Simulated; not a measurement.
# hypothetical SrFeTe3: which magnetic order is lowest

Does hypothetical SrFeTe3 prefer parallel or opposed moments?

Main program and level: unnamed code; PBE with U = 4.5 eV on Fe d; plane-wave spin-polarised DFT, collinear, default PAW files, relaxation of atoms and cell.

In doubt: warnings of the run leave room for a lower electronic state (step 3), so energies may not be the lowest and differences between runs may mislead.

## Step 1: Starting point

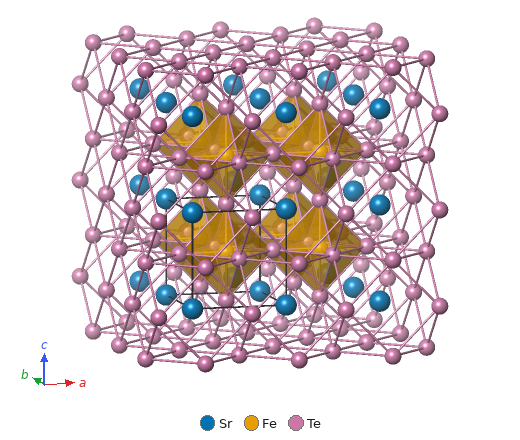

The cell as given, slightly off an axis (strontium blue, iron orange, tellurium pink). 2×2×2 cells are drawn. Some periodic images of atoms are drawn too.

## Step 2: A first, coarse relaxation

Cell and atoms are relaxed together, until forces and stress fall under their thresholds.

input.yaml reads:

```yaml
crystal:
  lattice:
    - [4.311788, 0.0, 0.0]
    - [0.0, 4.311788, 0.0]
    - [0.0, 0.0, 4.311788]
  atoms:
    - { symbol: Sr, position: [0.0, 0.0, 0.0] }
    - { symbol: Fe, position: [0.5, 0.5, 0.5], spin: 4.0 }
    - { symbol: Te, position: [0.0, 0.5, 0.5] }
    - { symbol: Te, position: [0.5, 0.0, 0.5] }
    - { symbol: Te, position: [0.5, 0.5, 0.0] }
magnetization:
  spin_polarized: true
kpoints:
  mp_grid: { grid: [4, 4, 4] }
hamiltonian:
  xc: pbe
  hubbard: { sites: [{ species: Fe, l: d, u_eff: 4.5 }] }
scf:
  occupations: { method: fermi_dirac, width: 0.1 }
  lower_state_search: "off"
relax:
  adjacent_minimum: "off"
  f_tol: 0.05
  max_steps: 40
  cell: { stress_tol: 0.5 }
```

Launch:

```bash
$ dft run input.yaml --threads 2 --pin off --max-ram 5120MiB --backend cpu --events-out ev --progress --plain --runs-dir out
```

Numbers of over 12 decimals in the logs are rounded to 6 here.

Log:

```text
Sr: projections on atomic orbitals take those of the free atom [Ar 3d10] 4s2 4p6 5s2, of charge +0.00 (hamiltonian.pseudopotentials.projection_atoms); the dataset's partial waves leave at most 2.8e-6 of an orbital's norm unspanned inside its sphere
Fe: projections on atomic orbitals take those of the free atom [Ne] 3s2 3p6 3d6 4s2, of charge +0.00 (hamiltonian.pseudopotentials.projection_atoms); the dataset's partial waves leave at most 1.1e-6 of an orbital's norm unspanned inside its sphere
Te: projections on atomic orbitals take those of the free atom [Kr] 4d10 5s2 5p4, of charge +0.00 (hamiltonian.pseudopotentials.projection_atoms); the dataset's partial waves leave at most 7.8e-6 of an orbital's norm unspanned inside its sphere
Engine: dft, aarch64-unknown-linux-gnu
Pseudopotentials: kind: paw
Pseudopotential: Sr, paw, valence charge 10, recommended cutoff 420 eV (normal), Sr.paw
Pseudopotential: Fe, paw, valence charge 16, recommended cutoff 420 eV (normal), Fe.paw
Pseudopotential: Te, paw, valence charge 16, recommended cutoff 420 eV (normal), Te.paw
Functional definition: PBE
  parameter kappa = 0.804
  parameter beta = 0.066725
  exchange = pbe_x(kappa = kappa, mu = beta*pi^2/3)
  correlation = pbe_c(beta = beta)
Crystal: 5 atoms, lattice volume = 80.163 Å³
Basis set: ecut = 420 eV, 1551 PW (Γ), exchange–correlation on 60×60×60 points (8 copies of the dense FFT grid, shifted against one another)
Bands: 47, of which v1, the nominal top of the filled ones, is band 37 counted from 1 (36 counted from 0)
Symmetry: 48 space group operations
Space group: Pm-3m (ITA 221), of the structure as read, at distance tolerance 4.3e-5 Å
Magnetic group: BNS 221.92 (UNI 1594), of the structure as read, at distance tolerance 4.3e-5 Å
k-points: 10 of 64
Non-local potential: Sr, projectors of the file, l = 0: 3, l = 1: 2, l = 2: 2
Non-local potential: Fe, projectors of the file, l = 0: 3, l = 1: 2, l = 2: 3, l = 3: 1
Non-local potential: Te, projectors of the file, l = 0: 2, l = 1: 2, l = 2: 2, l = 3: 2
PAW form: soft (Blöchl's): semilocal exchange-correlation on the pseudo side does not see the compensation charge
PAW one-centre angular grid: Sr, 110 points (default); XC on 64 Gauss nodes
PAW one-centre angular grid: Fe, 590 points (default); XC on 64 Gauss nodes
PAW one-centre angular grid: Te, 590 points (default); XC on 64 Gauss nodes
Initial density: superposition of atomic densities (chi_scale 0.1, normalization cell, long waves kept (reshape's long-wave potential 0.00 eV rms))
Starting moments: Σ|m| = 4 μB on 1 of 5 sites
Initial wavefunctions: pseudopotential atomic-orbital guess
Functional: x = pbe(κ = 0.804, μ = 0.219515), c = pbe(β = 0.066725)
SCF iter   1: F=—  HF=-28948.745370 eV  |F-HF|=—  |Δ(HF+E_count)|=         —  Δρ=8.63e-2 (↑5.45e-2 ↓8.63e-2)  dr2=3.31e0  dr2_m=3.34e0  M=2.076 μB ∫|m|=2.514 μB  β_m=0.30  ethr=3.10e-3  ⟨swp⟩=9.3  Hψ=4441  notcnv=0  defer=2
preconditioner: auto → Kerker (q_TF=auto, 2.692 Å⁻¹)  [metal: Δε(μ)=0.028 eV  Ē_g=12.747 eV  σ=0.100 eV  W_gap=0.07  n_scr=26 (ndim 8)  ℏωp=24.2 eV  f_vac=0.000  D(μ)=4.42/eV (n_scr^D=32)]
spin=Collinear: Kerker preconditioning applied to the charge; magnetization (m = ρ↑ − ρ↓) channel mixes plain (no charge-response kernel on spin).
SCF iter   2: F=—  HF=-28949.015476 eV  |F-HF|=—  |Δ(HF+E_count)|=   2.70e-1  Δρ=7.00e-2 (↑7.00e-2 ↓6.32e-2)  dr2=1.24e0  dr2_m=3.07e0  M=2.287 μB ∫|m|=2.725 μB  β_m=0.30  ethr=3.10e-3  ⟨swp⟩=2.0  Hψ=1388  notcnv=0  defer=31
Mixer restart at iter 2: flushing history
spin-set hold released at iteration 2 (the charge has settled, or the pull on large starting moments outlasts its swing): the magnetisation degrees of freedom join the quasi-Newton model from the next iteration; the mixer history was flushed
[...]
relax step   4: F+E_penalty+E_count = -28961.68880830 eV  Δ(F+E_penalty+E_count) = -1.703e0 eV  max|allowed force component| = 1.683e-29 eV/Å  Δτ_max = 0.0000 Å  P = +10.115 GPa  Ω = 120.729 Å³  energy of the carried Pulay correction = -1.816e-2 eV  (12 SCF iters, dr2 threshold 5.00e-7 eV, accepted)
[...]
relax step   6: F+E_penalty+E_count = -28962.02517653 eV  Δ(F+E_penalty+E_count) = -2.165e-3 eV  max|allowed force component| = 1.029e-28 eV/Å  Δτ_max = 0.0000 Å  P = -0.008 GPa  Ω = 131.835 Å³  energy of the carried Pulay correction = -2.195e-2 eV  (10 SCF iters, dr2 threshold 5.00e-7 eV, accepted)
[...]
relax step   8: F+E_penalty+E_count = -28962.72863978 eV  Δ(F+E_penalty+E_count) = -1.907e-1 eV  max|allowed force component| = 2.388e-29 eV/Å  Δτ_max = 0.0000 Å  P = +2.761 GPa  Ω = 139.028 Å³  energy of the carried Pulay correction = -1.616e-3 eV  (11 SCF iters, dr2 threshold 5.00e-7 eV, accepted)
[...]
relax step  10: F+E_penalty+E_count = -28962.79503761 eV  Δ(F+E_penalty+E_count) = -2.611e-3 eV  max|allowed force component| = 4.349e-29 eV/Å  Δτ_max = 0.0000 Å  P = +0.391 GPa  Ω = 145.912 Å³  stress off target by 3.91e-1 GPa  SCF on the basis re-selected at this cell (its energy is not comparable with the rows above)  (8 SCF iters)
basis re-selected at this cell: Δ(F+E_penalty+E_count) = -2.611e-3 eV, ΔP = -0.025 GPa vs the last step (what re-selecting the basis moved, of the pressure what is left beyond the Pulay correction that the steps carried, after the strain that the cell walked since its last selection, with what the two solves' SCF thresholds leave and, on support functions, any second-order correction that the steps lacked; it is no m [...]
SCF converged after 8 iterations
Magnetization: 0.0000 μB (37.0000 up, 37.0000 down)
Absolute magnetization: 0.0000 μB (∫|ρ↑−ρ↓|, with the PAW one-centre terms)
Spin contamination: 0.0000 ħ² per cell (⟨S²⟩ above its minimum at these occupations)
Per-site moments (μB) at R_I (Å): [(4.834353092689969e-8, 1.535580), (-1.1670325371074743e-6, 1.085819), (7.508456105389945e-7, 1.085819), (7.508456102977134e-7, 1.085819), (7.508456105703108e-7, 1.085819)]
Free energy (F): -28962.795038 eV
Harris-Foulkes:  -28962.795038 eV  (|F-HF|=1.83e-9)
Internal energy: -28962.605594 eV  (E = F + TS)
E sigma→0 (E₀):  -28962.700316 eV
Entropy (-TS):   -0.189444 eV (-37.889 meV/atom)
Fermi energy:    9.303441 eV
--- Per-component energies (eV) ---
  E_band       = -1176.076763
  E_kinetic    = 1137.861977
  E_local      = -8275.345686  (includes V_loc(G=0)·N_el)
  E_nonlocal   = -503.756161
  E_hartree    = 4293.426024
  E_xc         = -662.499795
  E_vxc        = -624.222981  (∫ρ·V_xc dr)
  E_hubbard    = 2.182700  (on-site DFT+U / exact-exchange correction)
  E_vhub       = -11.354317  (the Hubbard potential's part of the band-sum identity)
  E_paw        = -18052.116114  (= ΣΔE_a)
  E_vpaw       = -1486.116371  (= ΣTr[D̂ρ^β])
  E_aug_tail   = 0.000432  (compensation charges beyond the density's cutoff)
  E_ewald      = -6902.358971
  E_smearing   = -0.189444  (= −TS)
  E_closure    = 0.000000  (closes the sum)
  Σ components = -28962.795038   (vs F -28962.795038, Δ=0.00e0)
--- Forces (eV/Å), atoms counted from 1 ---
  atom   1  Sr    -0.00000000     0.00000000    -0.00000000
  atom   2  Fe    -0.00000000    -0.00000000     0.00000000
  atom   3  Te     0.00000000     0.00000000    -0.00000000
  atom   4  Te    -0.00000000    -0.00000000     0.00000000
  atom   5  Te    -0.00000000    -0.00000000     0.00000000
  max |Σ_I F_I| component: 7.70e-29 eV/Å
--- Stress (GPa, compression-positive) ---
        0.390713      -0.000000       0.000000
       -0.000000       0.390713      -0.000000
        0.000000      -0.000000       0.390713
  P = ⅓ Tr σ = 0.3907 GPa (3.907 kbar)
Occupation matrices written to <dir>
--- Relaxed structure (8 steps of the walk, 8 accepted, 2 SCFs on fresh bases) ---
  F+E_penalty+E_count = -28962.79503761 eV   max|allowed force component| = 4.349e-29 eV/Å   (the final SCF, on the basis selected at the relaxed cell)
  cell:  # Å, volume = 145.9117 Å³
    - [5.264576, 0, 0]
    - [0, 5.264576, 0]
    - [0, 0, 5.264576]
  atoms:
    - { symbol: Sr, position: [0, 0, 0] }
    - { symbol: Fe, position: [0.5, 0.5, 0.5] }
    - { symbol: Te, position: [0, 0.5, 0.5] }
    - { symbol: Te, position: [0.5, 0, 0.5] }
    - { symbol: Te, position: [0.5, 0.5, 0] }
```

Wall time 47 s (2 threads of Arm Neoverse V1, shared host); peak memory 0.55 GiB; 91 s of CPU time.

Step by step:

```csv
step,energy less that of the first step (eV),largest force component (eV/Å),pressure (GPa),volume (Å³)
1,0.0000,0.0000,100.25,80.16
2,-5.7970,0.0000,55.39,92.47
3,-9.2142,0.0000,28.27,105.97
4,-10.9174,0.0000,10.11,120.73
5,-11.2516,0.0000,0.82,130.86
6,-11.2538,0.0000,-0.01,131.83
7*,-11.7665,0.0000,5.95,131.83
8,-11.9573,0.0000,2.76,139.03
9,-12.0210,0.0000,0.42,145.91
10*,-12.0236,0.0000,0.39,145.91
```

Relaxation steps marked * repeat the geometry before them on a plane-wave basis chosen anew for their cell, so energy and pressure can jump there.

Forces are held to the 48 operations that the run works with; a distortion that breaks them can't arise in this run.

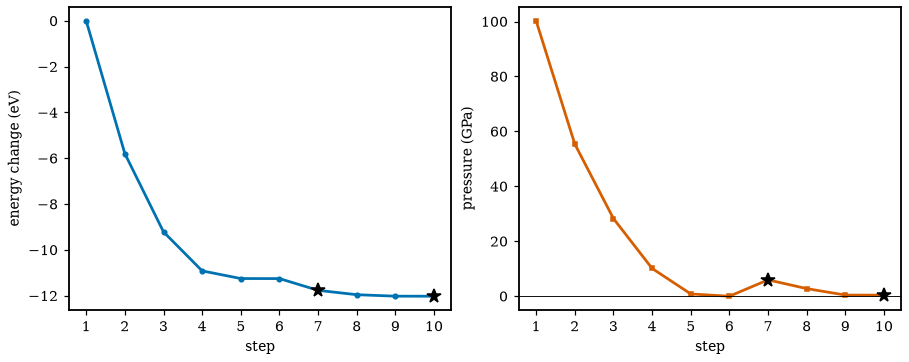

Energy and pressure along the relaxation. Stars mark steps on a basis chosen anew.

```csv
cell as run,before,after,change
a (Å),4.312,5.265,+22.1 %
b (Å),4.312,5.265,+22.1 %
c (Å),4.312,5.265,+22.1 %
volume (Å³/atom),16.03,29.18,+82.0 %
```

The relaxed structure:

```xyz
5
Lattice="5.2646 0.0000 0.0000 0.0000 5.2646 0.0000 0.0000 0.0000 5.2646" Properties=species:S:1:pos:R:3 pbc="T T T"
Sr    0.0000    0.0000    0.0000
Fe    2.6323    2.6323    2.6323
Te    0.0000    2.6323    2.6323
Te    2.6323    0.0000    2.6323
Te    2.6323    2.6323    0.0000
```

The relaxation ends with a pressure of 0.39 GPa.

## Step 3: Relaxing the structure

This relaxation starts from the cell in which the run before ended, with a plane-wave basis chosen for that cell.

input.yaml, the sections that differ from step 2:

```yaml
crystal:
  lattice:
    - [5.26457585, 0.0, 0.0]
    - [0.0, 5.26457585, 0.0]
    - [0.0, 0.0, 5.26457585]
  atoms:
    - { symbol: Sr, position: [0.0, 0.0, 0.0] }
    - { symbol: Fe, position: [0.5, 0.5, 0.5], spin: 4.0 }
    - { symbol: Te, position: [0.0, 0.5, 0.5] }
    - { symbol: Te, position: [0.5, 0.0, 0.5] }
    - { symbol: Te, position: [0.5, 0.5, 0.0] }
relax:
  adjacent_minimum: "off"
  f_tol: 0.01
  max_steps: 60
  cell: {}
# magnetization, kpoints, hamiltonian, scf: as in step 2
```

Log:

```text
[...]
Crystal: 5 atoms, lattice volume = 145.912 Å³
Basis set: ecut = 420 eV, 2897 PW (Γ), exchange–correlation on 72×72×72 points (8 copies of the dense FFT grid, shifted against one another)
Bands: 47, of which v1, the nominal top of the filled ones, is band 37 counted from 1 (36 counted from 0)
Symmetry: 48 space group operations
[...]
k-points: 10 of 64
[...]
Starting moments: Σ|m| = 4 μB on 1 of 5 sites
[...]
SCF iter   1: F=—  HF=-28964.801014 eV  |F-HF|=—  |Δ(HF+E_count)|=         —  Δρ=5.00e-2 (↑2.06e-2 ↓5.00e-2)  dr2=9.32e0  dr2_m=3.33e-1  M=4.345 μB ∫|m|=4.633 μB  β_m=0.30  ethr=3.10e-3  ⟨swp⟩=9.5  Hψ=4342  notcnv=0
[...]
SCF iter 101: F=—  HF=-28963.594132 eV  |F-HF|=—  |Δ(HF+E_count)|=   1.87e-2  Δρ=5.02e-3 (↑3.66e-4 ↓5.02e-3)  dr2=3.60e-2  dr2_m=8.48e-3  M=3.511 μB ∫|m|=3.850 μB  ethr=6.46e-8  ⟨swp⟩=1.4  Hψ=3671  notcnv=0
[...]
iteration 101: the SCF's residuals had fallen too slowly under its mixing. It goes on by minimising its free energy, and can end on another state than longer mixing would; under `scf.algorithm: density_mixing` no SCF does so, but by `scf.convergence.dm_fallback`
SCF iter 102: F=—  HF=-28964.452950 eV  |F-HF|=—  |Δ(HF+E_count)|=   8.59e-1  Δρ=8.12e-3 (↑8.12e-3 ↓1.42e-3)  dr2=5.22e-2  dr2_m=2.24e-2  M=3.074 μB ∫|m|=3.367 μB  ethr=6.46e-8  ⟨swp⟩=1.4  Hψ=6134  notcnv=0
[...]
SCF iter 107: F=-28964.445608 eV  HF=-28964.445608 eV  |F-HF|=6.32e-9  |Δ(HF+E_count)|=  2.55e-11  Δρ=2.32e-6 (↑2.32e-6 ↓1.25e-6)  dr2=9.72e-9  dr2_m=2.07e-9  M=3.078 μB ∫|m|=3.297 μB  ethr=1.31e-11  ⟨swp⟩=2.2  Hψ=3557  notcnv=0
SCF 1 converged in 107 iterations: F = -28964.445608 eV  dr2 = 9.72e-9
[...]
relax step   1: F+E_penalty+E_count = -28964.44560814 eV  Δ(F+E_penalty+E_count) = +0.000e0 eV  max|allowed force component| = 1.161e-28 eV/Å  Δτ_max = 0.0000 Å  P = +4.401 GPa  Ω = 145.912 Å³  (107 SCF iters, dr2 threshold 1.00e-7 eV, accepted)
[...]
relax step   2: F+E_penalty+E_count = -28964.61708667 eV  Δ(F+E_penalty+E_count) = -1.715e-1 eV  max|allowed force component| = 9.572e-30 eV/Å  Δτ_max = 0.0000 Å  P = -0.461 GPa  Ω = 161.833 Å³  energy of the carried Pulay correction = -2.574e-3 eV  (8 SCF iters, dr2 threshold 5.00e-7 eV, accepted)
[...]
relax step   4: F+E_penalty+E_count = -28964.62020740 eV  Δ(F+E_penalty+E_count) = -1.046e-4 eV  max|allowed force component| = 1.161e-28 eV/Å  Δτ_max = 0.0000 Å  P = +0.002 GPa  Ω = 159.889 Å³  energy of the carried Pulay correction = -2.274e-3 eV  (7 SCF iters, dr2 threshold 1.18e-8 eV, accepted)
[...]
relax step   5: F+E_penalty+E_count = -28964.62251265 eV  Δ(F+E_penalty+E_count) = -2.305e-3 eV  max|allowed force component| = 9.485e-29 eV/Å  Δτ_max = 0.0000 Å  P = +0.006 GPa  Ω = 159.889 Å³  stress off target by 5.67e-3 GPa  SCF on the basis re-selected at this cell (its energy is not comparable with the rows above)  (10 SCF iters)
[...]
SCF converged after 10 iterations
Magnetization: 3.1052 μB (38.5526 up, 35.4474 down)
Absolute magnetization: 3.3688 μB (∫|ρ↑−ρ↓|, with the PAW one-centre terms)
[...]
Per-site moments (μB) at R_I (Å): [(0.00979709, 1.583126), (3.063295, 1.119439), (-0.026549, 1.119439), (-0.026549, 1.119439), (-0.026549, 1.119439)]
Free energy (F): -28964.622513 eV
[...]
Internal energy: -28964.533822 eV  (E = F + TS)
E sigma→0 (E₀):  -28964.578167 eV
Entropy (-TS):   -0.088691 eV (-17.738 meV/atom)
Fermi energy:    8.429177 eV
[...]
--- Stress (GPa, compression-positive) ---
        0.005665      -0.000000       0.000000
       -0.000000       0.005665      -0.000000
        0.000000      -0.000000       0.005665
  P = ⅓ Tr σ = 0.0057 GPa (0.057 kbar)
Occupation matrices written to <dir>
--- Relaxed structure (4 steps of the walk, 4 accepted, 1 SCFs on fresh bases) ---
[...]
cell:  # Å, volume = 159.8894 Å³
    - [5.427584, 0, 0]
    - [0, 5.427584, 0.0]
    - [0, 0.0, 5.427584]
  atoms:
    - { symbol: Sr, position: [0, 0, 0] }
    - { symbol: Fe, position: [0.5, 0.5, 0.500000] }
    - { symbol: Te, position: [0, 0.5, 0.500000] }
    - { symbol: Te, position: [0.5, 0, 0.500000] }
    - { symbol: Te, position: [0.5, 0.5, 0] }
```

It took 86 s on 2 threads; peak memory 0.72 GiB; 2.8 min of CPU time.

The steps of the relaxation:

```csv
step,energy less that of the first step (eV),largest force component (eV/Å),pressure (GPa),volume (Å³)
1,0.0000,0.0000,4.40,145.91
2,-0.1715,0.0000,-0.46,161.83
3,-0.1745,0.0000,-0.07,160.18
4,-0.1746,0.0000,0.00,159.89
5*,-0.1769,0.0000,0.01,159.89
```

Relaxation steps marked * repeat the geometry before them on a plane-wave basis chosen anew for their cell, so energy and pressure can jump there.

The run keeps the 48 symmetry operations that it works with, so distortions that break them were not tested.

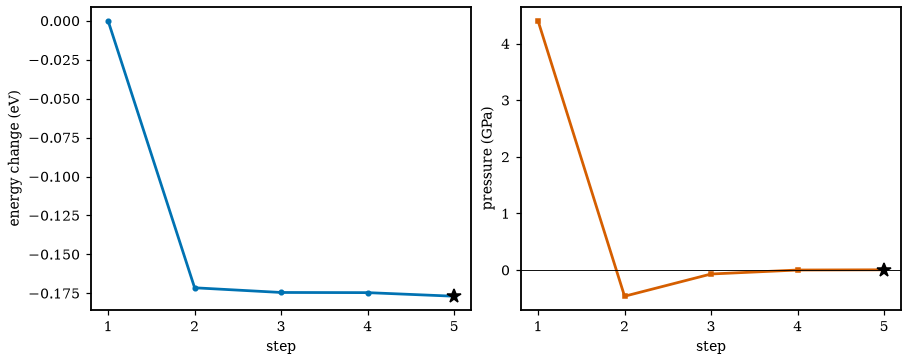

Energy and pressure along the relaxation. Stars mark steps on a basis chosen anew.

```csv
"conventional cell, symmetrised",before,after,change
a (Å),5.265,5.428,+3.1 %
b (Å),5.265,5.428,+3.1 %
c (Å),5.265,5.428,+3.1 %
volume (Å³/atom),29.18,31.98,+9.6 %
```

The relaxation ends with a pressure of 0.01 GPa.

## Step 4: Run 1 (ferro +)

The first start has every moment pointing the same way.

input.yaml, the sections that differ from step 3:

```yaml
crystal:
  lattice:
    - [5.42758397, 0.0, 0.0]
    - [0.0, 5.42758397, 0.0]
    - [0.0, 0.0, 5.42758397]
  atoms:
    - { symbol: Sr, position: [0.0, 0.0, 0.0] }
    - { symbol: Fe, position: [0.5, 0.5, 0.5], spin: 4.0 }
    - { symbol: Te, position: [0.0, 0.5, 0.5] }
    - { symbol: Te, position: [0.5, 0.0, 0.5] }
    - { symbol: Te, position: [0.5, 0.5, 0.0] }
scf:
  occupations: { method: fermi_dirac, width: 0.1 }
checkpoint:
  write: ground.run
  compress: false
  write_wavefunctions: false
  write_every: 100000
# magnetization, kpoints, hamiltonian: as in step 3
# relax: removed
```

Log:

```text
[...]
Crystal: 5 atoms, lattice volume = 159.889 Å³
Basis set: ecut = 420 eV, 3119 PW (Γ)
Bands: 47, of which v1, the nominal top of the filled ones, is band 37 counted from 1 (36 counted from 0)
Symmetry: 48 space group operations
[...]
k-points: 10 of 64
[...]
Starting moments: Σ|m| = 4 μB on 1 of 5 sites
[...]
SCF iter   1: F=—  HF=-28964.860643 eV  |F-HF|=—  |Δ(HF+E_count)|=         —  Δρ=4.89e-2 (↑2.02e-2 ↓4.89e-2)  dr2=9.80e0  dr2_m=3.93e-1  M=4.380 μB ∫|m|=4.680 μB  β_m=1.00  ethr=3.10e-3  ⟨swp⟩=9.3  Hψ=4311  notcnv=0
[...]
SCF iter  14: F=—  HF=-28964.562626 eV  |F-HF|=—  |Δ(HF+E_count)|=   3.59e-2  Δρ=9.85e-3 (↑5.78e-3 ↓9.85e-3)  dr2=3.29e-2  dr2_m=8.93e-2  M=3.162 μB ∫|m|=3.509 μB  β_m=0.30  ethr=2.93e-5  ⟨swp⟩=2.0  Hψ=1106  notcnv=0  defer=27
[...]
spin-set hold released at iteration 14 (site moments contracting): the magnetisation degrees of freedom join the quasi-Newton model from the next iteration; the mixer history was flushed
SCF iter  15: F=—  HF=-28964.583283 eV  |F-HF|=—  |Δ(HF+E_count)|=   2.07e-2  Δρ=7.02e-3 (↑5.54e-3 ↓7.02e-3)  dr2=8.16e-3  dr2_m=5.74e-2  M=3.143 μB ∫|m|=3.496 μB  β_m=0.65  ethr=2.93e-5  ⟨swp⟩=2.0  Hψ=1303  notcnv=0  defer=28
[...]
SCF iter  22: F=-28964.622521 eV  HF=-28964.622521 eV  |F-HF|=3.87e-8  |Δ(HF+E_count)|=   7.96e-8  Δρ=1.63e-6 (↑1.63e-6 ↓1.40e-6)  dr2=4.74e-8  dr2_m=9.02e-11  M=3.105 μB ∫|m|=3.367 μB  ethr=1.35e-10  ⟨swp⟩=1.9  Hψ=2199  notcnv=0
SCF 1 converged in 22 iterations: F = -28964.622521 eV  dr2 = 4.74e-8
[...]
Symmetry: 8 space group operations
k-points: 18 of 64
[...]
SCF iter   4: F=-28964.622521 eV  HF=-28964.622521 eV  |F-HF|=2.80e-10  |Δ(HF+E_count)|=   4.12e-7  Δρ=1.67e-7 (↑1.67e-7 ↓1.57e-7)  dr2=2.75e-10  dr2_m=8.51e-12  M=3.105 μB ∫|m|=3.367 μB  ethr=1.35e-10  ⟨swp⟩=1.1  Hψ=3534  notcnv=0
SCF 2 converged in 4 iterations: F = -28964.622521 eV  dr2 = 2.75e-10
an SCF along what the orbitals of the run's state read of its open shells (or to have them read: on a GPU, or by another smearing), with 40 of the crystal's symmetry operations given up (18 k-points in place of 10), reached no lower state that the run goes on to. This is no proof of a minimum
SCF converged after 22 iterations
Magnetization: 3.1053 μB (38.5526 up, 35.4474 down)
Absolute magnetization: 3.3688 μB (∫|ρ↑−ρ↓|, with the PAW one-centre terms)
[...]
Per-site moments (μB) at R_I (Å): [(0.00979625, 1.583126), (3.063299, 1.119439), (-0.026546, 1.119439), (-0.026546, 1.119439), (-0.026546, 1.119439)]
Free energy (F): -28964.622521 eV
[...]
Internal energy: -28964.533824 eV  (E = F + TS)
E sigma→0 (E₀):  -28964.578172 eV
Entropy (-TS):   -0.088696 eV (-17.739 meV/atom)
Fermi energy:    8.429120 eV
[...]
Occupation matrices written to <dir>
```

Run time: 37 s. Hardware: 2 threads; peak memory 0.97 GiB.

Reading the cycles: dr2 is the Hartree energy of the density residual (eV), the measure of convergence; HF is the Harris–Foulkes estimate of the energy, which meets the free energy F at convergence.

Site moment by atom:

```csv
atom,site moment (μB)
Sr1,0.01
Fe2,3.06
Te3,-0.03
Te4,-0.03
Te5,-0.03
```

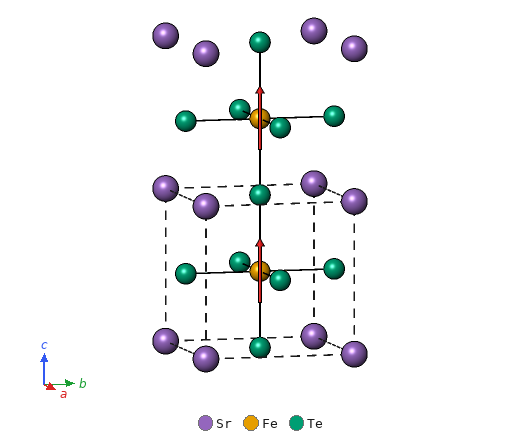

Site moment as arrows, the longest 3.06 μB. Up and down stand for the sign. Arrows give size and sign along the axis of quantisation, drawn up and down the page. 1×1×2 cells are drawn. Some periodic images of atoms are drawn too.

The run ends ferromagnetic, with moments up to 3.06 μB.

(Continued in part 2 of 2.)

[Logs and program files are shortened in this print: banners, set-up blocks, solver, clock and traceback lines can be left out without a mark of their own.]

[Logs are printed without paths, hosts, clocks, repeated set-up lines and the standing remarks that a program may print on its own settings, such as how far it seeks lower states.]

[Hosts, paths, dates, database ids (printed as entryN), source tags and the programs' standing remarks are cut or masked in the printed files.]

[Where a cell is said to come from a database of computed structures, the database is the Materials Project.]
